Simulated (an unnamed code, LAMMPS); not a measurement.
## Amorphous TiO2 at 3.05 g/cm^3 (84 atoms): geometry optimisation

Wanted: the relaxed structure of amorphous TiO2 at 3.05 g/cm^3 (84 atoms) and its electronic structure.

Calculated with the unnamed code; Kohn-Sham DFT, PBE, PAW (set soft_2), plane waves.

## (1) The structure

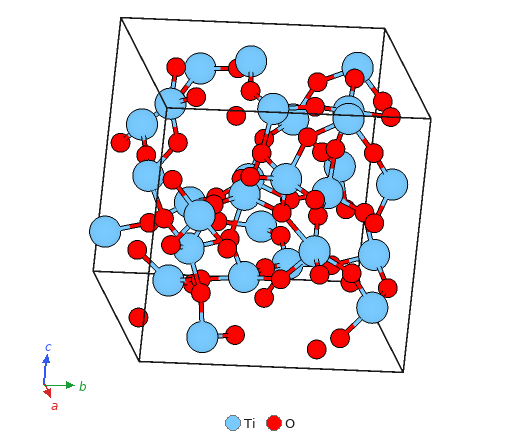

Start, viewed slightly off an axis; titanium blue, oxygen red. Bonds to atoms that aren't drawn are left out.

The cell holds 84 atoms: 28 Ti and 56 O. Cell: a = 10.675 Å, b = 10.675 Å, c = 10.675 Å, α = 90.0°, β = 90.0°, γ = 90.0°. 84 atoms (28 Ti, 56 O) placed at random at 3.05 g/cm³, melted at 5000 K for 10 ps at fixed volume with the Morse and Coulomb pair potential with partial charges (Pedone, Malavasi, Menziani, Cormack and Segre, J. Phys. Chem. B 110, 11780 (2006)). Quenched from 5000 K to 300 K at 50 K/ps and fixed volume, held 5 ps, then minimised at fixed cell. The density is one point of a scan and needn't be that of the real material.

What the set-up can't give: The quench rate of 50 K/ps is many orders above laboratory rates, so the cell is likely richer in defects and strain than a real sample. The starting topology of bonds comes from the classical model. Only the Γ point is sampled in the main run, in a cell whose shortest periodic width is 11 Å.

## (2) The classical run that made the cell

A classical potential supplies the starting structure, since it reaches far longer times than DFT.

This step: classical MD, Morse and Coulomb pair potential with partial charges (Pedone, Malavasi, Menziani, Cormack and Segre, J. Phys. Chem. B 110, 11780 (2006)) (LAMMPS 22 Jul 2025 - Update 4).

File in.lmp:

```
# melt-quench of Ti28O56
units metal
atom_style charge
boundary p p p
region box block 0 10.6745 0 10.6745 0 10.6745
create_box 2 box
mass 1 47.8670   # Ti
mass 2 15.9990   # O
create_atoms 1 random 28 34533 NULL overlap 1.5 maxtry 2000
create_atoms 2 random 56 34540 NULL overlap 1.5 maxtry 2000
pair_style hybrid/overlay pedone 5.5 coul/long 8.0
pair_coeff * * coul/long
pair_coeff 1 2 pedone 0.024235 2.254703 2.708943 1   # Ti-O
pair_coeff 2 2 pedone 0.042395 1.379316 3.618701 22   # O-O
set type 1 charge 2.4
set type 2 charge -1.2
kspace_style pppm 1.0e-4
neigh_modify delay 0 every 1 check yes
thermo_style custom step time temp pe press density
thermo_modify norm yes
timestep 0.002
thermo 100
min_style cg
minimize 1e-4 1e-4 200 2000
reset_timestep 0
velocity all create 5000 34534 mom yes dist gaussian
fix lim all nve/limit 0.05
fix lan all langevin 5000 5000 0.2 34535 zero yes
thermo 500
run 1000 post no
unfix lim
unfix lan
thermo 833
fix md all nvt temp 5000 5000 0.2
run 5000 post no
unfix md
thermo 4700
fix md all nvt temp 5000 300 0.2
run 47000 post no
unfix md
thermo 1250
fix md all nvt temp 300 300 0.2
run 2500 post no
unfix md
thermo 100
min_style cg
minimize 0 1e-3 2000 20000
write_dump all custom glass.dump id type xs ys zs modify sort id
```

On the command line:

```sh
> lmp -in in.lmp -log none -nocite
```

Numbers of over 12 decimals in the logs are rounded to 6 here.

Log:

```text
LAMMPS (22 Jul 2025 - Update 4)
Created orthogonal box = (0 0 0) to (10.6745 10.6745 10.6745)
Created 28 atoms
Created 56 atoms
PPPM initialization ...
  G vector (1/distance) = 0.38434812
  grid = 12 12 12
  estimated relative force accuracy = 5.9298585e-05
   Step          Time           Temp          PotEng         Press         Density
         0   0              0             -1.2983517      732571.53      3.0529589
        77   0.154          0             -15.356157      18830.426      3.0529589
Loop on 1 MPI rank(s) for 77 steps with 84 atoms
Minimization stats:
  Stopping criterion = energy tolerance
  Energy initial, next-to-last, final =
     -1.29835173782735  -15.3550876737977  -15.3561573074067
  Force two-norm initial, final = 304.15106 1.6076895
  Iterations, force evaluations = 77 101
   Step          Time           Temp          PotEng         Press         Density
         0   0              5000          -15.356157      65937.834      3.0529589
       500   1              2279.4631     -15.092562      64506.575      3.0529589
      1000   2              2444.5876     -15.115078      69285.993      3.0529589
Loop on 1 MPI rank(s) for 1000 steps with 84 atoms
   Step          Time           Temp          PotEng         Press         Density
[... 2 lines left out ...]
      2499   4.998          5746.4358     -14.70683       46972.823      3.0529589
      3332   6.664          4469.0184     -14.637294      53997.495      3.0529589
      4165   8.33           5571.5734     -14.639584      77932.046      3.0529589
      4998   9.996          5153.9877     -14.640133      101165.03      3.0529589
      5831   11.662         4498.7112     -14.580257      52171.396      3.0529589
[... 1 line left out ...]
Loop on 1 MPI rank(s) for 5000 steps with 84 atoms
   Step          Time           Temp          PotEng         Press         Density
[... 12 lines left out ...]
Loop on 1 MPI rank(s) for 47000 steps with 84 atoms
   Step          Time           Temp          PotEng         Press         Density
[... 2 lines left out ...]
     55000   110            296.12365     -15.45316       3794.1169      3.0529589
     55500   111            317.68351     -15.459639      13022.764      3.0529589
Loop on 1 MPI rank(s) for 2500 steps with 84 atoms
   Step          Time           Temp          PotEng         Press         Density
     55500   111            317.68351     -15.459639      13022.764      3.0529589
     55516   111.032        317.68351     -15.498346      13806.127      3.0529589
Loop on 1 MPI rank(s) for 16 steps with 84 atoms
Minimization stats:
  Stopping criterion = linesearch alpha is zero
  Energy initial, next-to-last, final =
     -15.4596391886654  -15.4983463223418  -15.4983463223418
  Force two-norm initial, final = 11.472654 0.3799691
  Iterations, force evaluations = 16 65
```

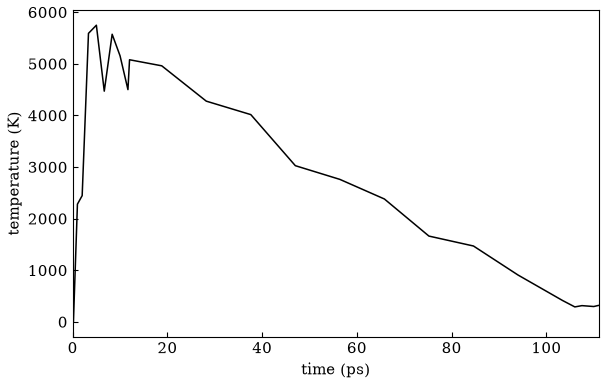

Temperature against time.

## (3) Single point at the start

The forces at the start show how far the geometry lies from a minimum of this functional.

File input.yaml:

```yaml
crystal:
  lattice:
    - [10.6745, 0.0, 0.0]
    - [0.0, 10.6745, 0.0]
    - [0.0, 0.0, 10.6745]
  atoms:
    - { symbol: Ti, position: [0.18884, 0.87372, 0.90676] }
    - { symbol: Ti, position: [0.1248, 0.66555, 0.67119] }
    - { symbol: Ti, position: [0.04099, 0.02015, 0.17167] }
    - { symbol: Ti, position: [0.88884, 0.19102, 0.54496] }
    - { symbol: Ti, position: [0.59316, 0.48722, 0.8721] }
    - { symbol: Ti, position: [0.01498, 0.61185, 0.20774] }
    - { symbol: Ti, position: [0.18821, 0.0839, 0.64947] }
    - { symbol: Ti, position: [0.02756, 0.31491, 0.8227] }
    - { symbol: Ti, position: [0.55616, 0.10558, 0.8629] }
    - { symbol: Ti, position: [0.0306, 0.88014, 0.46224] }
    - { symbol: Ti, position: [0.37581, 0.20854, 0.10633] }
    - { symbol: Ti, position: [0.62801, 0.40718, 0.54242] }
    - { symbol: Ti, position: [0.50672, 0.06196, 0.55924] }
    - { symbol: Ti, position: [0.84654, 0.72185, 0.93282] }
    - { symbol: Ti, position: [0.46309, 0.75439, 0.50527] }
    - { symbol: Ti, position: [0.59276, 0.4464, 0.20784] }
    - { symbol: Ti, position: [0.83857, 0.5131, 0.68347] }
    - { symbol: Ti, position: [0.27885, 0.45012, 0.94607] }
    - { symbol: Ti, position: [0.08528, 0.31842, 0.3158] }
    - { symbol: Ti, position: [0.7932, 0.9247, 0.66374] }
    - { symbol: Ti, position: [0.31289, 0.48244, 0.49482] }
    - { symbol: Ti, position: [0.33418, 0.65946, 0.17627] }
    - { symbol: Ti, position: [0.48659, 0.79446, 0.83738] }
    - { symbol: Ti, position: [0.6927, 0.20461, 0.34537] }
    - { symbol: Ti, position: [0.78162, 0.2741, 0.03045] }
    - { symbol: Ti, position: [0.74021, 0.91158, 0.15877] }
    - { symbol: Ti, position: [0.44784, 0.95781, 0.26511] }
    - { symbol: Ti, position: [0.7608, 0.66655, 0.37803] }
    - { symbol: O, position: [0.9544, 0.67392, 0.06025] }
    - { symbol: O, position: [0.65467, 0.44866, 0.71759] }
    - { symbol: O, position: [0.17528, 0.65511, 0.23031] }
    - { symbol: O, position: [0.02199, 0.44377, 0.2237] }
    - { symbol: O, position: [0.33856, 0.08096, 0.58126] }
    - { symbol: O, position: [0.56764, 0.93947, 0.85036] }
    - { symbol: O, position: [0.99417, 0.28686, 0.45524] }
    - { symbol: O, position: [0.74873, 0.81768, 0.29376] }
    - { symbol: O, position: [0.9314, 0.65889, 0.34592] }
    - { symbol: O, position: [0.63749, 0.95163, 0.60156] }
    - { symbol: O, position: [0.44717, 0.90432, 0.42872] }
    - { symbol: O, position: [0.46089, 0.42429, 0.5465] }
    - { symbol: O, position: [0.76578, 0.52567, 0.5259] }
    - { symbol: O, position: [0.05357, 0.91618, 0.3027] }
    - { symbol: O, position: [0.19156, 0.98157, 0.77956] }
    - { symbol: O, position: [0.22661, 0.38594, 0.38832] }
    - { symbol: O, position: [0.39759, 0.81149, 0.20037] }
    - { symbol: O, position: [0.83659, 0.83316, 0.79931] }
    - { symbol: O, position: [0.73492, 0.27262, 0.53652] }
    - { symbol: O, position: [0.35141, 0.08324, 0.21292] }
    - { symbol: O, position: [0.55757, 0.12776, 0.41176] }
    - { symbol: O, position: [0.22861, 0.54216, 0.62696] }
    - { symbol: O, position: [0.5962, 0.99237, 0.18806] }
    - { symbol: O, position: [0.88343, 0.85416, 0.54034] }
    - { symbol: O, position: [0.53716, 0.15333, 0.70478] }
    - { symbol: O, position: [0.3489, 0.83317, 0.91982] }
    - { symbol: O, position: [0.12188, 0.21675, 0.72628] }
    - { symbol: O, position: [0.42679, 0.13885, 0.96238] }
    - { symbol: O, position: [0.46098, 0.55032, 0.20006] }
    - { symbol: O, position: [0.92986, 0.27965, 0.95533] }
    - { symbol: O, position: [0.71435, 0.55993, 0.24645] }
    - { symbol: O, position: [0.7572, 0.25565, 0.19465] }
    - { symbol: O, position: [0.36417, 0.63588, 0.43897] }
    - { symbol: O, position: [0.08043, 0.17428, 0.22685] }
    - { symbol: O, position: [0.07525, 0.03442, 0.53464] }
    - { symbol: O, position: [0.13686, 0.78476, 0.552] }
    - { symbol: O, position: [0.97488, 0.60204, 0.65484] }
    - { symbol: O, position: [0.55932, 0.65092, 0.87541] }
    - { symbol: O, position: [0.91, 0.36161, 0.71191] }
    - { symbol: O, position: [0.12456, 0.74177, 0.8215] }
    - { symbol: O, position: [0.44285, 0.76976, 0.67227] }
    - { symbol: O, position: [0.61956, 0.37131, 0.36455] }
    - { symbol: O, position: [0.8136, 0.58219, 0.84287] }
    - { symbol: O, position: [0.11972, 0.94966, 0.03872] }
    - { symbol: O, position: [0.13475, 0.43365, 0.86664] }
    - { symbol: O, position: [0.61244, 0.69565, 0.46587] }
    - { symbol: O, position: [0.68765, 0.1717, 0.93849] }
    - { symbol: O, position: [0.67647, 0.41855, 0.00718] }
    - { symbol: O, position: [0.5032, 0.3029, 0.16006] }
    - { symbol: O, position: [0.26656, 0.32445, 0.0591] }
    - { symbol: O, position: [0.29178, 0.59412, 0.02425] }
    - { symbol: O, position: [0.73942, 0.80282, 0.03344] }
    - { symbol: O, position: [0.8768, 0.00509, 0.12973] }
    - { symbol: O, position: [0.43459, 0.42764, 0.88364] }
    - { symbol: O, position: [0.85866, 0.08084, 0.66959] }
    - { symbol: O, position: [0.82272, 0.1091, 0.40082] }
kpoints:
  mp_grid: { grid: [1, 1, 1] }
hamiltonian:
  xc: pbe
scf:
  occupations: { method: fermi_dirac, width: 0.025 }
output:
  forces: true
```

On the command line:

```sh
> dft run input.yaml --threads 4 --pin off --max-ram 8192MiB --backend cpu --events-out ev --progress --plain --runs-dir out
```

Log:

```text
Engine: dft, x86_64-unknown-linux-gnu
Pseudopotentials: kind: paw
Pseudopotential: Ti, paw, valence charge 12, recommended cutoff 420 eV (normal), Ti.paw
Pseudopotential: O, paw, valence charge 6, recommended cutoff 420 eV (normal), O.paw
Functional definition: PBE
  parameter kappa = 0.804
  parameter beta = 0.066725
  exchange = pbe_x(kappa = kappa, mu = beta*pi^2/3)
  correlation = pbe_c(beta = beta)
Crystal: 84 atoms, lattice volume = 1216.305 Å³
Basis set: ecut = 420 eV, 23847 PW (Γ), exchange–correlation on 144×144×144 points (8 copies of the dense FFT grid, shifted against one another)
Bands: 420, of which v1, the nominal top of the filled ones, is band 336 counted from 1 (335 counted from 0)
Symmetry: 1 space group operations
Space group: P1 (ITA 1), of the structure as read, at distance tolerance 1.1e-4 Å
k-points: 1
Non-local potential: Ti, projectors of the file, l = 0: 3, l = 1: 2, l = 2: 3, l = 3: 1
Non-local potential: O, projectors of the file, l = 0: 2, l = 1: 2, l = 2: 1
PAW form: soft (Blöchl's): semilocal exchange-correlation on the pseudo side does not see the compensation charge
PAW one-centre angular grid: Ti, 590 points (default); XC on 64 Gauss nodes
PAW one-centre angular grid: O, 110 points (default); XC on 64 Gauss nodes
Initial density: superposition of atomic densities (neutral atoms: chi_scale 0, normalization atom), corrected by the library's trained network
Initial wavefunctions: pseudopotential atomic-orbital guess
Functional: x = pbe(κ = 0.804, μ = 0.219515), c = pbe(β = 0.066725)
SCF iter   1: F=—  HF=-101871.456387 eV  |F-HF|=—  |Δ(HF+E_count)|=         —  Δρ=4.13e-3  dr2=2.10e-1  ethr=1.77e-3  ⟨swp⟩=5.0  Hψ=1555  notcnv=0  defer=39
preconditioner: auto → Resta (q_TF=auto, 2.471 Å⁻¹)  ε∞=6.1  [insulator: Δε(μ)=2.916 eV  Ē_g=10.007 eV  σ=0.025 eV  W_gap=1.00  n_scr=304 (ndim 8)  ℏωp=22.5 eV  f_vac=0.176  D(μ)=0.00/eV (n_scr^D=0)  ε∞_Penn≈6.1]
SCF iter   2: F=—  HF=-101871.441268 eV  |F-HF|=—  |Δ(HF+E_count)|=   1.51e-2  Δρ=2.13e-3  dr2=3.47e-2  ethr=3.12e-5  ⟨swp⟩=2.0  Hψ=663  notcnv=0  defer=77
SCF iter   3: F=—  HF=-101871.444629 eV  |F-HF|=—  |Δ(HF+E_count)|=   3.36e-3  Δρ=1.02e-3  dr2=1.41e-2  ethr=5.16e-6  ⟨swp⟩=2.0  Hψ=523  notcnv=0  defer=46
automatic band count: iteration 3 solves 389 bands in place of 420: the levels show a gap, and the empty bands left out lie too high to hold charge; the band table lists the bands solved (type scf.n_extra_bands for more)
SCF iter   4: F=—  HF=-101871.446739 eV  |F-HF|=—  |Δ(HF+E_count)|=   2.11e-3  Δρ=4.02e-4  dr2=2.99e-3  ethr=2.09e-6  ⟨swp⟩=2.0  Hψ=523  notcnv=0  defer=46
SCF iter   5: F=—  HF=-101871.446944 eV  |F-HF|=—  |Δ(HF+E_count)|=   2.05e-4  Δρ=2.01e-4  dr2=6.18e-4  ethr=4.45e-7  ⟨swp⟩=2.0  Hψ=523  notcnv=0  defer=46
SCF iter   6: F=—  HF=-101871.447120 eV  |F-HF|=—  |Δ(HF+E_count)|=   1.76e-4  Δρ=1.40e-4  dr2=2.67e-4  ethr=9.20e-8  ⟨swp⟩=2.0  Hψ=530  notcnv=0  defer=46
SCF iter   7: F=—  HF=-101871.447130 eV  |F-HF|=—  |Δ(HF+E_count)|=   1.01e-5  Δρ=4.49e-5  dr2=2.95e-5  ethr=3.97e-8  ⟨swp⟩=2.0  Hψ=530  notcnv=0  defer=46
SCF iter   8: F=—  HF=-101871.449680 eV  |F-HF|=—  |Δ(HF+E_count)|=   2.55e-3  Δρ=2.66e-5  dr2=9.83e-6  ethr=4.39e-9  ⟨swp⟩=2.0  Hψ=725  notcnv=0  defer=46
SCF iter   9: F=—  HF=-101871.449684 eV  |F-HF|=—  |Δ(HF+E_count)|=   3.84e-6  Δρ=1.11e-5  dr2=1.90e-6  ethr=1.46e-9  ⟨swp⟩=2.0  Hψ=530  notcnv=0  defer=46
SCF iter  10: F=—  HF=-101871.449685 eV  |F-HF|=—  |Δ(HF+E_count)|=   1.08e-6  Δρ=5.28e-6  dr2=4.71e-7  ethr=2.83e-10  ⟨swp⟩=2.0  Hψ=524  notcnv=0  defer=46
SCF iter  11: F=—  HF=-101871.449686 eV  |F-HF|=—  |Δ(HF+E_count)|=   1.90e-7  Δρ=3.04e-6  dr2=1.47e-7  ethr=7.01e-11  ⟨swp⟩=2.0  Hψ=524  notcnv=0  defer=46
SCF iter  12: F=-101871.449686 eV  HF=-101871.449686 eV  |F-HF|=3.30e-9  |Δ(HF+E_count)|=   7.51e-8  Δρ=1.68e-6  dr2=4.71e-8  ethr=1.49e-11  ⟨swp⟩=4.0  Hψ=1084  notcnv=0
SCF 1 converged in 12 iterations: F = -101871.449686 eV  dr2 = 4.71e-8
  greatest PAW one-centre occupation: 0.999 electrons in one spin orbital (limit 2), on the Ti atom at site 16 (counted from 0), in its partial waves of l = 0
SCF converged after 12 iterations
Free energy (F): -101871.449686 eV
Harris-Foulkes:  -101871.449686 eV  (|F-HF|=3.30e-9)
Internal energy: -101871.449686 eV  (E = F + TS)
E sigma→0 (E₀):  -101871.449686 eV
Fermi energy:    5.709427 eV
--- Per-component energies (eV) ---
  E_band       = -8194.990059
  E_kinetic    = 17504.942938
  E_local      = -63388.934022  (includes V_loc(G=0)·N_el)
  E_nonlocal   = 2794.640202
  E_hartree    = 25162.709203
  E_xc         = -6882.430871
  E_vxc        = -8710.847476  (∫ρ·V_xc dr)
  E_paw        = -38146.480670  (= ΣΔE_a)
  E_vpaw       = -6720.356509  (= ΣTr[D̂ρ^β])
  E_aug_tail   = 0.139967  (compensation charges beyond the density's cutoff)
  E_ewald      = -38916.036433
  E_smearing   = -0.000000  (= −TS)
  E_closure    = 0.000000  (closes the sum)
  Σ components = -101871.449686   (vs F -101871.449686, Δ=0.00e0)
--- Forces (eV/Å), atoms counted from 1 ---
  atom   1  Ti    -0.14212074    -0.18891127    -1.20390324
  atom   2  Ti     0.22268340     0.78563827    -0.16482763
  atom   3  Ti    -0.74632258    -0.42906335    -0.05045357
  atom   4  Ti    -1.24462768    -0.53514840    -1.20310446
  atom   5  Ti    -0.10836231    -0.21706288    -0.23837428
  atom   6  Ti    -0.35207430     0.14720475     0.00343027
  atom   7  Ti    -0.30552648    -0.74505904    -0.04889627
  atom   8  Ti     0.02217835     0.10750497    -0.15254711
  atom   9  Ti    -0.70977451    -0.17555927    -0.35821501
  atom  10  Ti     0.12680438     0.40475902     1.93668612
  atom  11  Ti     1.70312906     0.95142879    -0.62092369
  atom  12  Ti     1.11469950     0.78276733    -0.05074180
  atom  13  Ti     0.99034033    -0.74878797     0.50668661
  atom  14  Ti     0.44832481     0.18871961    -0.27047641
[...]
atom  83  O      0.34177668    -0.17638950     1.14415156
  atom  84  O      0.44290936     0.07969203     0.42710103
  max |Σ_I F_I| component: 6.07e-5 eV/Å
```

The job ended after 14 s (4 threads of AMD EPYC 7B13 (Zen 3), shared host; peak memory 1.7 GiB).

Numbers from this run:

| Item | Value |
| --- | --- |
| free energy | -101871.4497 eV |
| free energy per atom | -1212.7554 eV/atom |
| SCF cycles | 12 |
| r.m.s. force component | 0.6585 eV/Å |
| longest force | 2.117 eV/Å |
| Fermi energy | 5.709 eV |

The r.m.s. force component of 0.66 eV/Å sets the starting point.

Neighbours are counted within 2.64 Å (O-Ti).

Length of the force by element and coordination:

```csv
element,coordination,atoms,mean length of the force (eV/Å),spread,least,most
O,all,56,1.02,0.372,0.374,2.12
O,2,47,1.04,0.377,0.374,2.12
O,3,9,0.922,0.325,0.433,1.44
Ti,all,28,1.12,0.524,0.188,2.05
Ti,4,20,1.05,0.523,0.188,2.05
Ti,5,7,1.21,0.479,0.340,1.89
Ti,6,1,1.81,0,1.81,1.81
```

(Continued in part 2 of 4.)

[Logs are printed without paths, hosts, clocks, repeated set-up lines and the standing remarks that a program may print on its own settings, such as how far it seeks lower states.]

[Hosts, paths, dates, database ids (printed as entryN), source tags and the programs' standing remarks are cut or masked in the printed files.]
